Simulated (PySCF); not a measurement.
# CH4S (methanethiol) at CCSDT/STO-3G

What is the vertical ionisation energy of CH4S (methanethiol) at CCSDT/STO-3G? Input form: a Python script.

The results are computed with PySCF 2.14.0.

5 further runs of the same task are left out: 5 set aside as unsound or not needed.

**Experimental background.**

NIST CCCBDB quotes, for the gas: vertical ionisation energy 9.44 eV.

The runs below are set against these values where they give the same quantity.

## 1. The structure to begin with

The species is CH4S (6 atoms), meant as a singlet with charge 0. SMILES: `CS`. The shape is that of a PBE0-D4/def2-TZVP optimisation.

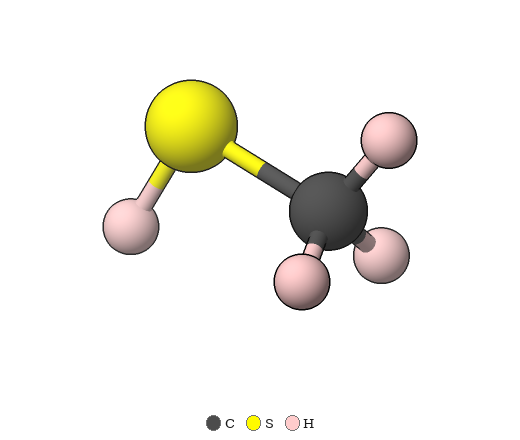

Viewed from a chosen angle; carbon dark grey, sulfur yellow, hydrogen pink.

## 2. The energy at CCSDT/STO-3G

job.py reads:

```python
from pyscf import gto, cc

molecule = gto.M(
    atom='''
C       -0.144730      -0.282510      -0.375110
S        0.565000       0.041950       1.253720
H       -1.183620       0.040360      -0.430010
H       -0.109440      -1.363350      -0.511920
H        0.439040       0.186520      -1.166170
H        0.433740       1.377050       1.229490
''',
    max_memory=1860,
    verbose=3,
    basis='sto-3g',
)

calc0 = molecule.RHF()
calc0.conv_tol = 1e-10
calc0.kernel()
if not calc0.converged:
    calc0 = calc0.newton().run(calc0.mo_coeff, calc0.mo_occ)

mycc = cc.CCSDT(calc0, frozen=6)
mycc.kernel()
energy = mycc.e_tot
print('E = %.10f Eh' % energy)
```

Command:

```
$ OMP_NUM_THREADS=1 python job.py
```

Log:

```text
converged SCF energy = -432.895478818521
_make_eris_incore_RCCSDT

WARN: A large `blksize` is being used, which may cause large memory consumption
      for storing contraction intermediates. If memory is sufficient, consider using
      `pyscf.cc.rccsdt_highm.RCCSDT` instead.

RCCSDT converged
E(RCCSDT) = -433.00474593255   E_corr = -0.1092671140292765
E_corr(same-spin) = -0.00420251844738136
E_corr(oppo-spin) = -0.105064595581895
E = -433.0047459326 Eh
```

Wall time 0.8 s (1 thread of Arm Neoverse V2, shared host); peak memory 0.12 GiB.

## 3. The doublet cation, same level

mol.xyz reads:

```xyz
6
CH4S
C     -0.144730    -0.282510    -0.375110
S      0.565000     0.041950     1.253720
H     -1.183620     0.040360    -0.430010
H     -0.109440    -1.363350    -0.511920
H      0.439040     0.186520    -1.166170
H      0.433740     1.377050     1.229490
```

job.py reads:

```python
from pyscf import gto, scf, cc

mol = gto.M(
    atom='mol.xyz',
    verbose=4,
    charge=1,
    basis='sto-3g',
    spin=1,
    max_memory=1860,
)

mf = scf.UHF(mol)
mf.conv_tol = 1e-10
mf.kernel()
if not mf.converged:
    mf = mf.newton().run(mf.mo_coeff, mf.mo_occ)

mycc = cc.CCSDT(mf, frozen=6)
mycc.kernel()
e_tot = mycc.e_tot
print(f'total energy: {e_tot:.8f} hartree')
```

Command:

```
$ OMP_NUM_THREADS=1 python job.py
```

Log:

```text
PySCF version 2.14.0

[INPUT] num. atoms = 6
[INPUT] num. electrons = 25
[INPUT] charge = 1
[INPUT] spin (= nelec alpha-beta = 2S) = 1
[INPUT] symmetry False subgroup None
[INPUT] Mole.unit = angstrom
[INPUT] Symbol           X                Y                Z      unit          X                Y                Z       unit  Magmom
[INPUT]  1 C     -0.144730000000  -0.282510000000  -0.375110000000 AA   -0.273500062008  -0.533866527451  -0.708855166586 Bohr   0.0
[INPUT]  2 S      0.565000000000   0.041950000000   1.253720000000 AA    1.067695260379   0.079274010926   2.369187436890 Bohr   0.0
[INPUT]  3 H     -1.183620000000   0.040360000000  -0.430010000000 AA   -2.236717635558   0.076269346387  -0.812601130824 Bohr   0.0
[INPUT]  4 H     -0.109440000000  -1.363350000000  -0.511920000000 AA   -0.206811627072  -2.576358111926  -0.967388597687 Bohr   0.0
[INPUT]  5 H      0.439040000000   0.186520000000  -1.166170000000 AA    0.829665357729   0.352471716754  -2.203741914684 Bohr   0.0
[INPUT]  6 H      0.433740000000   1.377050000000   1.229490000000 AA    0.819649809269   2.602247359832   2.323399372891 Bohr   0.0

nuclear repulsion = 56.5351497866072
number of shells = 12
number of NR pGTOs = 54
number of NR cGTOs = 18
basis = sto-3g
ecp = {}

[... 65 lines left out ...]
converged SCF energy = -432.674206393866  <S^2> = 0.75846401  2S+1 = 2.0084462
[... 17 lines left out ...]
WARN: A large `blksize_v_aaa` is being used, which may cause large memory consumption
[... 3 lines left out ...]
WARN: A large `blksize_v_aab` is being used, which may cause large memory consumption
[... 10 lines left out ...]
Init t2, MP2 energy = -0.077210857030017
[... 15 lines left out ...]
UCCSDT converged
[... 3 lines left out ...]
total energy: -432.78200054 hartree
```

Run time: 1.2 s. Hardware: 1 thread of Arm Neoverse V2, shared host; peak memory 0.11 GiB.

## 4. What came out

At CCSDT/STO-3G, 6 core orbitals frozen:

```
                                                                  quantity          value
                                                singlet CH4S: total energy  -433.00475 Eh
                        singlet CH4S: dipole moment (Hartree–Fock density)         0.98 D
                         singlet CH4S: HOMO energy (Hartree–Fock orbitals)       -7.05 eV
                         singlet CH4S: LUMO energy (Hartree–Fock orbitals)       12.59 eV
                       singlet CH4S: HOMO–LUMO gap (Hartree–Fock orbitals)       19.64 eV
                 singlet CH4S: correlation energy (6 core orbitals frozen)     -109.3 mEh
                                               singlet CH4S: T1 diagnostic          0.004
                                              doublet cation: total energy  -432.78200 Eh
doublet cation: HOMO energy (Hartree–Fock orbitals) (highest over α and β)      -19.20 eV
 doublet cation: LUMO energy (Hartree–Fock orbitals) (lowest over α and β)       -4.97 eV
               doublet cation: correlation energy (6 core orbitals frozen)     -107.8 mEh
                         doublet cation: ⟨S²⟩ of the reference determinant          0.758
                                             doublet cation: T1 diagnostic          0.009
                        vertical ionisation energy (to the doublet cation)       6.061 eV
```

In words: The vertical ionisation energy comes to 6.06 eV (140 kcal/mol). The measured vertical value is 9.44 eV (NIST CCCBDB): this level is 3.38 eV (36 %) too low. In a minimal basis such a difference can be off by several eV, whatever the method.
